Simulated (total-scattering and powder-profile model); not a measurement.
# Pair distribution function of TiBrO

TiBrO, orthorhombic, space group Pmmn (No. 59), with a = 3.487 Å, b = 3.787 Å and c = 8.529 Å. G(r) = 4πr(ρ(r) − ρ₀) was simulated for X-rays from the atoms' positions and thermal motion, cut at Q = 27 Å⁻¹ as a measurement would be.

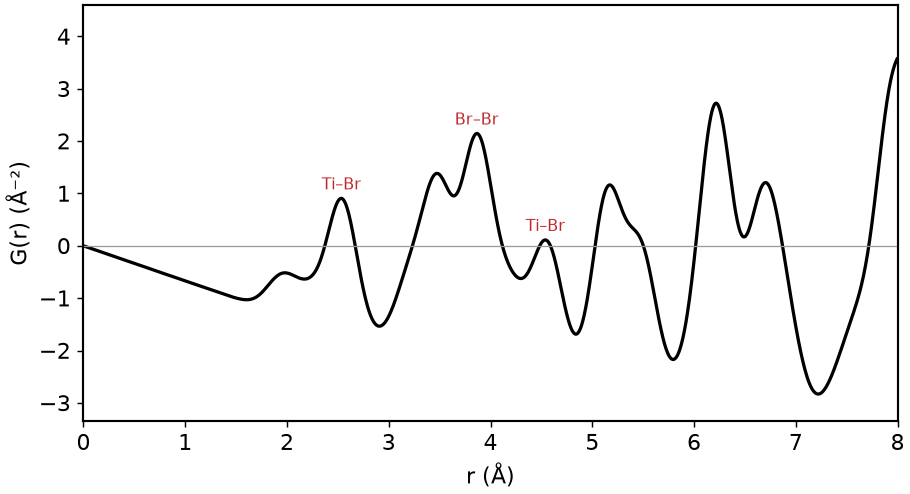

The first peak, at 1.98 Å, comes from Ti–O pairs: in the structure Ti has two O neighbours at 1.95 Å. Ti–O pairs at 2.24 Å lie under the same peak or beside it. Next come Ti–Br pairs at 2.54 Å. Below the first distance there are no pairs, so G(r) falls along −4πρ₀r, here with ρ₀ = 0.053 atoms/Å³. With X-rays a pair counts by the product of its electrons: Br–Br weighs 19 times as much as O–O.
